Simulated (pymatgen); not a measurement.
# CsAsH₂O₄: X-ray and neutron lines compared

CsAsH₂O₄ in the orthorhombic space group Fdd2, with a = 11.103 Å, b = 11.516 Å and c = 7.870 Å. The two patterns below are simulations from the same structure, for Cr Kα radiation (2.2910 Å) and neutrons of 1.594 Å (without magnetic scattering). The axis Q = 4π sin θ/λ doesn’t depend on the wavelength, so lines of the same planes stand at the same place.

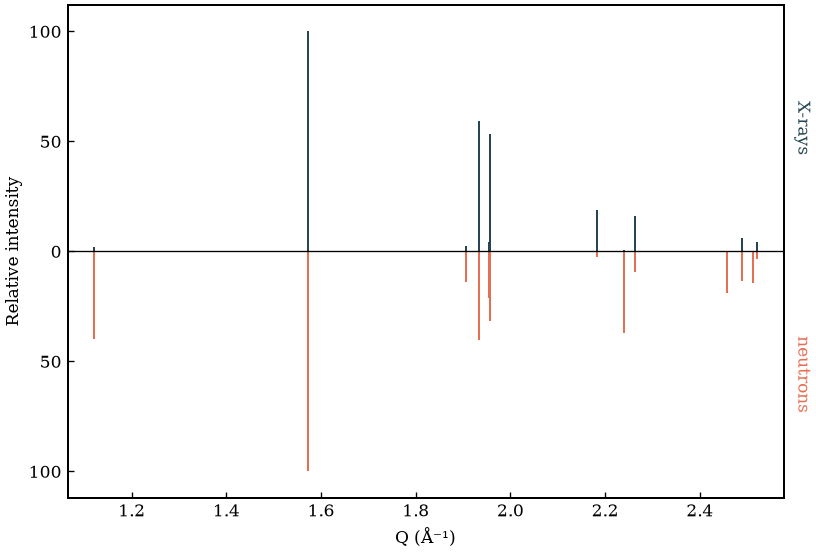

(220), at d = 3.997 Å, is the strongest line with both in the range shown. (111) goes from 2 % with X-rays to 40 % with neutrons. X-rays scatter from electrons, so Cs with 55 of them outweighs H with 1, and the atoms' scattering falls off towards high Q. Neutrons scatter from nuclei, without such a fall-off, and with scattering lengths that have nothing to do with the number of electrons: 5.4 fm for Cs, 6.6 fm for As, 5.8 fm for O and −3.7 fm for H. The negative sign of H means a phase opposite to that of the other nuclei. Both patterns are scaled to their strongest line in the range shown; lines under about 0.5 % are missing.

Measured cost of the runs behind these results (pymatgen, CsAsH2O4), all on 1 thread of Arm Neoverse V2, shared host:

| run | wall time |
| --- | --- |
| X-ray powder pattern | 1.2 s |
| neutron powder pattern | 1.2 s |
